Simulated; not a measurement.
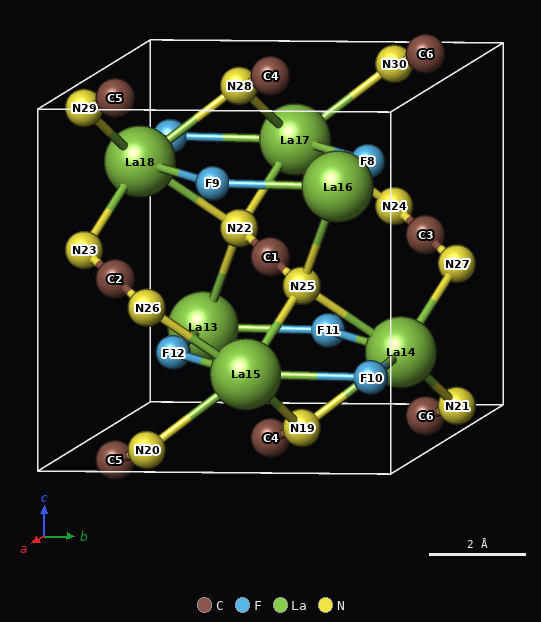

**Figure 1.** The structure (ball-and-stick view of the cell of the calculation, seen slightly off an axis; atoms are numbered from 1 in the order of the input). An atom can appear more than once, as a periodic image.

**Single-point calculation, with input and output: LaCN2F (charge +1) (part 1 of 2)**

LaCN2F (defect cell, 30 atoms in the cell, total charge +1), computed with DFT, PBE, plane waves, PAW, Ueff = 5.5 eV on F p, spin-polarised.

The structure derives from a Materials Project entry. Figures and captions count atoms from 1; the log counts them from 0 in places.

### Input
```yaml
crystal:
  lattice:
    - [-5.9176774383, -4.4418628447, 0.0]
    - [5.9176774383, -4.4418628447, 0.0]
    - [0.0, 0.0, 7.7553651375]
  atoms:
    - { symbol: C, position: [0.5, 0.5, 0.5] }
    - { symbol: C, position: [0.8333333333, 0.1666666667, 0.5] }
    - { symbol: C, position: [0.1666666667, 0.8333333333, 0.5] }
    - { symbol: C, position: [0.5, 0.5, 0.0] }
    - { symbol: C, position: [0.8333333333, 0.1666666667, 0.0] }
    - { symbol: C, position: [0.1666666667, 0.8333333333, 0.0] }
    - { symbol: F, position: [0.0826165413, 0.0826165413, 0.75], spin: 0.167 }
    - { symbol: F, position: [0.4159498746, 0.749283208, 0.75], spin: 0.167 }
    - { symbol: F, position: [0.749283208, 0.4159498746, 0.75], spin: 0.167 }
    - { symbol: F, position: [0.9173834587, 0.9173834587, 0.25], spin: 0.167 }
    - { symbol: F, position: [0.250716792, 0.5840501254, 0.25], spin: 0.167 }
    - { symbol: F, position: [0.5840501254, 0.250716792, 0.25], spin: 0.167 }
    - { symbol: La, position: [0.2203903114, 0.2203903114, 0.25] }
    - { symbol: La, position: [0.5537236448, 0.8870569781, 0.25] }
    - { symbol: La, position: [0.8870569781, 0.5537236448, 0.25] }
    - { symbol: La, position: [0.7796096886, 0.7796096886, 0.75] }
    - { symbol: La, position: [0.1129430219, 0.4462763552, 0.75] }
    - { symbol: La, position: [0.4462763552, 0.1129430219, 0.75] }
    - { symbol: "N", position: [0.630408227, 0.630408227, 0.0535938445] }
    - { symbol: "N", position: [0.9637415604, 0.2970748937, 0.0535938445] }
    - { symbol: "N", position: [0.2970748937, 0.9637415604, 0.0535938445] }
    - { symbol: "N", position: [0.369591773, 0.369591773, 0.5535938445] }
    - { symbol: "N", position: [0.7029251063, 0.0362584396, 0.5535938445] }
    - { symbol: "N", position: [0.0362584396, 0.7029251063, 0.5535938445] }
    - { symbol: "N", position: [0.630408227, 0.630408227, 0.4464061555] }
    - { symbol: "N", position: [0.9637415604, 0.2970748937, 0.4464061555] }
    - { symbol: "N", position: [0.2970748937, 0.9637415604, 0.4464061555] }
    - { symbol: "N", position: [0.369591773, 0.369591773, 0.9464061555] }
    - { symbol: "N", position: [0.7029251063, 0.0362584396, 0.9464061555] }
    - { symbol: "N", position: [0.0362584396, 0.7029251063, 0.9464061555] }
  host:
    lattice:
      - [1.9725591461, -4.4418628447, 0.0]
      - [1.9725591461, 4.4418628447, 0.0]
      - [0.0, 0.0, 7.7553651375]
    atoms:
      - { symbol: C, position: [0.5, 0.5, 0.5] }
      - { symbol: C, position: [0.5, 0.5, 0.0] }
      - { symbol: F, position: [0.0812627219, 0.9187372781, 0.75] }
      - { symbol: F, position: [0.9187372781, 0.0812627219, 0.25] }
      - { symbol: La, position: [0.2180155735, 0.7819844265, 0.25] }
      - { symbol: La, position: [0.7819844265, 0.2180155735, 0.75] }
      - { symbol: "N", position: [0.6313392857, 0.3686607143, 0.0503811373] }
      - { symbol: "N", position: [0.3686607143, 0.6313392857, 0.5503811373] }
      - { symbol: "N", position: [0.6313392857, 0.3686607143, 0.4496188627] }
      - { symbol: "N", position: [0.3686607143, 0.6313392857, 0.9496188627] }
total_charge: 1
basis:
  ecutwfc: 420
  xc_grid: 2
kpoints:
  mp_grid: { grid: [3, 3, 3], shift: [0.0, 0.0, 0.0] }
hamiltonian:
  xc: pbe
  hubbard: { sites: [{ species: F, l: p, u_eff: 5.5 }] }
scf:
  occupations: { method: tetrahedron }
  lower_state_search: "off"
output:
  forces: true
  eigenvalues: true
magnetization:
  spin_polarized: true
```

Machine: 8 threads of Intel Xeon (Granite Rapids), 32 GiB of memory available, shared host.

Command:
```bash
dft run input.yaml --threads 8 --pin off --max-ram 14336MiB --backend cpu --events-out ev --progress --plain --runs-dir out
```

### The program's output
```
Warning: output.forces, output.stress, relax.cell or npt_langevin: where a Kohn–Sham band that disperses or a degenerate level is filled in part under the method tetrahedron, the forces or the stress that this run publishes need not agree with its energy (scf.occupations.method in the input reference, under Limitations); prefer a smearing scheme for the forces or the stress
C: projections on atomic orbitals take those of the free atom [He] 2s2 2p2, of charge +0.00 (hamiltonian.pseudopotentials.projection_atoms); the dataset's partial waves leave at most 3.7e-9 of an orbital's norm unspanned inside its sphere
F: projections on atomic orbitals take those of the free atom [He] 2s2 2p5, of charge +0.00 (hamiltonian.pseudopotentials.projection_atoms); the dataset's partial waves leave at most 1.6e-8 of an orbital's norm unspanned inside its sphere
La: projections on atomic orbitals take those of the free atom [Kr 4d10] 4f0 5s2 5p6 5d1 6s2, of charge +0.00 (hamiltonian.pseudopotentials.projection_atoms); the dataset's partial waves leave at most 1.9e-5 of an orbital's norm unspanned inside its sphere
N: projections on atomic orbitals take those of the free atom [He] 2s2 2p3, of charge +0.00 (hamiltonian.pseudopotentials.projection_atoms); the dataset's partial waves leave at most 9.3e-9 of an orbital's norm unspanned inside its sphere
band count auto-derived: 129 (N_el = 191.0; filled up to band 96; 127 by the electrons, moments and atoms)
Engine: dft, x86_64-unknown-linux-gnu
Pseudopotentials: kind: paw
Pseudopotential: C, paw, valence charge 4, recommended cutoff 420 eV (normal), C.paw
Pseudopotential: F, paw, valence charge 7, recommended cutoff 420 eV (normal), F.paw
Pseudopotential: La, paw, valence charge 11, recommended cutoff 420 eV (normal), La.paw
Pseudopotential: N, paw, valence charge 5, recommended cutoff 420 eV (normal), N.paw
Functional definition: PBE
  parameter kappa = 0.804
  parameter beta = 0.06672455060314922
  exchange = pbe_x(kappa = kappa, mu = beta*pi^2/3)
  correlation = pbe_c(beta = beta)
Crystal: 30 atoms, lattice volume = 407.707 Å³
Basis set: ecut = 420 eV, 7977 PW (Γ), exchange–correlation on 100×100×108 points (8 copies of the dense FFT grid, shifted against one another)
Bands: 129, of which v1, the nominal top of the filled ones, is band 96 counted from 1 (95 counted from 0)
Symmetry: 24 space group operations
Space group: Cmcm (ITA 63), of the structure as read, at distance tolerance 7.4e-5 Å
Magnetic group: BNS 63.457 (UNI 555), of the structure as read, at distance tolerance 7.4e-5 Å
k-points: 8 of 27
Non-local potential: C, projectors of the file, l = 0: 2, l = 1: 2, l = 2: 1
Non-local potential: F, projectors of the file, l = 0: 2, l = 1: 2, l = 2: 1
Non-local potential: La, projectors of the file, l = 0: 3, l = 1: 2, l = 2: 2, l = 3: 3
Non-local potential: N, projectors of the file, l = 0: 2, l = 1: 2, l = 2: 1
PAW form: soft (Blöchl's): semilocal exchange-correlation on the pseudo side does not see the compensation charge
PAW one-centre angular grid: C, 110 points (default); XC on 64 Gauss nodes
PAW one-centre angular grid: F, 110 points (default); XC on 64 Gauss nodes
PAW one-centre angular grid: La, 590 points (default); XC on 64 Gauss nodes
PAW one-centre angular grid: N, 110 points (default); XC on 64 Gauss nodes
Initial density: superposition of atomic densities (chi_scale 0.1, normalization cell, long waves kept (reshape's long-wave potential 0.01 eV rms))
Starting moments: Σ|m| = 1.002 μB on 6 of 30 sites
Initial wavefunctions: pseudopotential atomic-orbital guess
Functional: x = pbe(κ = 0.804, μ = 0.2195149727645171), c = pbe(β = 0.06672455060314922)
SCF iter   1: F=—  HF=-48544.013536 eV  |F-HF|=—  |Δ(HF+E_count)|=         —  Δρ=1.26e-1 (↑1.14e-1 ↓1.26e-1)  dr2=2.75e2  dr2_m=3.36e-1  M=1.000 μB ∫|m|=2.758 μB  β_m=1.00  ethr=3.10e-3  ⟨swp⟩=5.1  Hψ=7965  notcnv=0
preconditioner: auto → Kerker (q_TF=auto, 2.404 Å⁻¹)  [metal: no gap  n_scr=102 (ndim 8)  ℏωp=24.6 eV  f_vac=0.000]
spin=Collinear: Kerker preconditioning applied to the charge; magnetization (m = ρ↑ − ρ↓) channel mixes plain (no charge-response kernel on spin).
SCF iter   2: F=—  HF=-48505.798312 eV  |F-HF|=—  |Δ(HF+E_count)|=    3.82e1  Δρ=3.77e-2 (↑3.77e-2 ↓3.60e-2)  dr2=3.10e1  dr2_m=2.59e-1  M=0.785 μB ∫|m|=1.148 μB  β_m=0.30  ethr=3.10e-3  ⟨swp⟩=4.0  Hψ=4726  notcnv=0  defer=384
SCF iter   3: F=—  HF=-48502.075693 eV  |F-HF|=—  |Δ(HF+E_count)|=    3.72e0  Δρ=2.73e-2 (↑2.30e-2 ↓2.73e-2)  dr2=1.12e1  dr2_m=4.17e-1  M=0.091 μB ∫|m|=0.501 μB  β_m=0.30  ethr=3.10e-3  ⟨swp⟩=2.2  Hψ=3900  notcnv=0  defer=374
SCF iter   4: F=—  HF=-48500.139213 eV  |F-HF|=—  |Δ(HF+E_count)|=    1.94e0  Δρ=1.46e-2 (↑1.46e-2 ↓1.39e-2)  dr2=3.78e0  dr2_m=2.41e-1  M=0.062 μB ∫|m|=0.378 μB  β_m=0.30  ethr=3.10e-3  ⟨swp⟩=2.4  Hψ=3918  notcnv=0  defer=360
SCF iter   5: F=—  HF=-48499.338478 eV  |F-HF|=—  |Δ(HF+E_count)|=   8.01e-1  Δρ=1.04e-2 (↑1.04e-2 ↓8.31e-3)  dr2=9.39e-1  dr2_m=1.40e-1  M=0.050 μB ∫|m|=0.283 μB  β_m=0.30  ethr=1.98e-3  ⟨swp⟩=4.1  Hψ=3750  notcnv=0  defer=358
SCF iter   6: F=—  HF=-48499.515585 eV  |F-HF|=—  |Δ(HF+E_count)|=   1.77e-1  Δρ=7.55e-3 (↑5.88e-3 ↓7.55e-3)  dr2=2.78e-1  dr2_m=8.00e-2  M=0.046 μB ∫|m|=0.215 μB  β_m=0.30  ethr=4.91e-4  ⟨swp⟩=4.1  Hψ=3559  notcnv=0  defer=372
SCF iter   7: F=—  HF=-48499.681045 eV  |F-HF|=—  |Δ(HF+E_count)|=   1.65e-1  Δρ=3.83e-3 (↑3.77e-3 ↓3.83e-3)  dr2=2.77e-2  dr2_m=4.44e-2  M=0.042 μB ∫|m|=0.175 μB  β_m=0.30  ethr=1.46e-4  ⟨swp⟩=3.0  Hψ=3283  notcnv=0  defer=378
Mixer restart at iter 7: flushing history
spin-set hold released at iteration 7 (site moments contracting): the magnetisation degrees of freedom join the quasi-Newton model from the next iteration; the mixer history was flushed
SCF iter   8: F=—  HF=-48499.747505 eV  |F-HF|=—  |Δ(HF+E_count)|=   6.65e-2  Δρ=3.00e-3 (↑2.62e-3 ↓3.00e-3)  dr2=1.49e-2  dr2_m=2.50e-2  M=0.039 μB ∫|m|=0.143 μB  β_m=0.65  ethr=1.45e-5  ⟨swp⟩=3.6  Hψ=2715  notcnv=0  defer=378
SCF iter   9: F=—  HF=-48499.823476 eV  |F-HF|=—  |Δ(HF+E_count)|=   7.60e-2  Δρ=6.29e-4 (↑6.29e-4 ↓3.44e-4)  dr2=2.32e-3  dr2_m=2.93e-4  M=0.027 μB ∫|m|=0.047 μB  β_m=0.64  ethr=7.82e-6  ⟨swp⟩=4.9  Hψ=3686  notcnv=0  defer=378
SCF iter  10: F=—  HF=-48499.824155 eV  |F-HF|=—  |Δ(HF+E_count)|=   6.79e-4  Δρ=2.18e-4 (↑2.18e-4 ↓1.96e-4)  dr2=7.82e-4  dr2_m=6.55e-5  M=0.023 μB ∫|m|=0.035 μB  β_m=0.82  ethr=1.22e-6  ⟨swp⟩=2.6  Hψ=3361  notcnv=0  defer=378
SCF iter  11: F=—  HF=-48499.824770 eV  |F-HF|=—  |Δ(HF+E_count)|=   6.15e-4  Δρ=8.80e-5 (↑8.80e-5 ↓6.98e-5)  dr2=1.14e-4  dr2_m=2.62e-6  M=0.015 μB ∫|m|=0.019 μB  β_m=0.91  ethr=4.09e-7  ⟨swp⟩=3.9  Hψ=2988  notcnv=0  defer=378
SCF iter  12: F=—  HF=-48499.824833 eV  |F-HF|=—  |Δ(HF+E_count)|=   6.37e-5  Δρ=5.25e-5 (↑4.63e-5 ↓5.25e-5)  dr2=3.67e-5  dr2_m=1.41e-6  M=0.010 μB ∫|m|=0.013 μB  β_m=0.86  ethr=5.97e-8  ⟨swp⟩=3.4  Hψ=3329  notcnv=0  defer=378
SCF iter  13: F=—  HF=-48499.825380 eV  |F-HF|=—  |Δ(HF+E_count)|=   5.46e-4  Δρ=1.68e-5 (↑1.49e-5 ↓1.68e-5)  dr2=2.72e-6  dr2_m=6.94e-7  M=0.007 μB ∫|m|=0.009 μB  β_m=0.93  ethr=1.92e-8  ⟨swp⟩=3.4  Hψ=3545  notcnv=0  defer=378
SCF iter  14: F=—  HF=-48499.825381 eV  |F-HF|=—  |Δ(HF+E_count)|=   8.48e-7  Δρ=8.50e-6 (↑7.90e-6 ↓8.50e-6)  dr2=2.34e-7  dr2_m=2.13e-7  M=0.004 μB ∫|m|=0.005 μB  β_m=0.96  ethr=1.43e-9  ⟨swp⟩=4.4  Hψ=3542  notcnv=0  defer=378
iter 15 did not close the SCF: its close was put off for a magnetic moment that had not settled (scf_convergence_deferred on its scf_iter line)
SCF iter  15: F=-48499.825381 eV  HF=-48499.825381 eV  |F-HF|=5.03e-8  |Δ(HF+E_count)|=   1.80e-7  Δρ=4.65e-6 (↑4.65e-6 ↓4.42e-6)  dr2=2.35e-8  dr2_m=7.22e-8  M=0.002 μB ∫|m|=0.003 μB  β_m=0.98  ethr=5.24e-11  ⟨swp⟩=11.0  Hψ=10662  notcnv=0
iter 16 did not close the SCF: its close was put off for a magnetic moment that had not settled (scf_convergence_deferred on its scf_iter line)
SCF iter  16: F=-48499.825381 eV  HF=-48499.825381 eV  |F-HF|=6.74e-9  |Δ(HF+E_count)|=   1.01e-7  Δρ=1.81e-6 (↑1.72e-6 ↓1.81e-6)  dr2=9.27e-9  dr2_m=1.05e-8  M=0.001 μB ∫|m|=0.001 μB  β_m=0.99  ethr=1.23e-11  ⟨swp⟩=2.4  Hψ=7169  notcnv=0
iter 17 did not close the SCF: its close was put off for a magnetic moment that had not settled (scf_convergence_deferred on its scf_iter line)
SCF iter  17: F=-48499.825381 eV  HF=-48499.825381 eV  |F-HF|=0.00e0  |Δ(HF+E_count)|=   2.75e-8  Δρ=6.89e-7 (↑6.89e-7 ↓4.80e-7)  dr2=3.23e-9  dr2_m=9.82e-10  M=0.000 μB ∫|m|=0.000 μB  β_m=1.00  ethr=4.86e-12  ⟨swp⟩=1.2  Hψ=5892  notcnv=0
SCF iter  18: F=-48499.825381 eV  HF=-48499.825381 eV  |F-HF|=2.26e-10  |Δ(HF+E_count)|=   7.65e-9  Δρ=3.39e-7 (↑2.45e-7 ↓3.39e-7)  dr2=8.84e-10  dr2_m=2.70e-11  M=0.000 μB ∫|m|=0.000 μB  ethr=1.69e-12  ⟨swp⟩=1.0  Hψ=5679  notcnv=0
WARN: the starting moments were not kept: the SCF closed with an absolute magnetisation of 6.1e-5 μB, where they sum to 1.002 μB in size (6 sites). That is at most 0.1 of that sum. Measured as dr2_m measures the in/out step, that magnetisation stands 2.5e-10 eV from none, at or under the dr2_threshold of 1.0e-7 eV: it is no larger than a step whose dr2_m would equal this threshold. The system may hold no moment; this SCF shows only that its start led to no more than that. To try another start: raise the starting moments (crystal.atoms[].spin, magnetization.per_species, magnetization.initial_magnetization, or on a non-collinear deck that types none of these the spinor_matrix: blocks that start its atoms; where the total moment is fixed, keep their sum and leave initial_magnetization as it is; typed ones take the place of any that the run laid by itself, positive ones on a crystal's lanthanoids without a Hubbard term where scf.initial_density.shell_occupations: [] is typed) or, if the notice of its spin-set hold's release reads "site moments contracting" or "site moments show no strong build", lengthen the hold (scf.mixing.spin_hold: { on: { confirm: 4 } }). Each may lead to a state that holds a moment. A second SCF, from the converged charge density, with the starting moments and any scf.initial_density.shell_occupations laid on it anew, would have followed, and was not run: the deck does not ask for one (magnetization.retry_lost_moments is false, the default). To let it run, set magnetization.retry_lost_moments: true and run the deck again, where that key's refused combinations let it; where memory then withholds it, that run's warning says so.
SCF 1 converged in 18 iterations: F = -48499.825381 eV  dr2 = 8.84e-10
  greatest PAW one-centre occupation: 0.973 electrons in one spin orbital (limit 2), on the La atom at site 17 (counted from 0), in its partial waves of l = 0
```

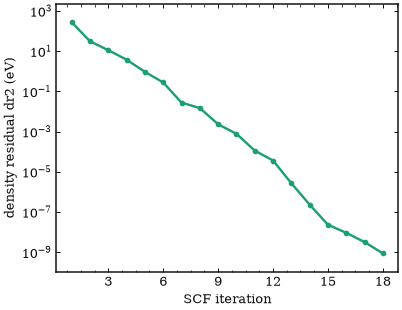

**Figure 2.** Convergence of the self-consistent field: density residual dr2 against the SCF iteration. The residual falls at every step.

```
this state was not tested for a lower state beside it, because cold or Methfessel-Paxton smearing, or corrected tetrahedra, fill the levels in a way that the test cannot read (fill_not_monotonic; see scf.lower_state_search)
SCF converged after 18 iterations
Magnetization: 0.0000 μB (95.5000 up, 95.5000 down)
Absolute magnetization: 0.0001 μB (∫|ρ↑−ρ↓|, with the PAW one-centre terms)
Spin contamination: 0.0000 ħ² per cell (⟨S²⟩ above its minimum at these occupations)
```

Time and hardware: the run behind this (30 atoms in its input) took 11 s of wall time on 8 threads of Intel Xeon 6975P-C (Granite Rapids). The machine was shared with other jobs. The program was a development build.
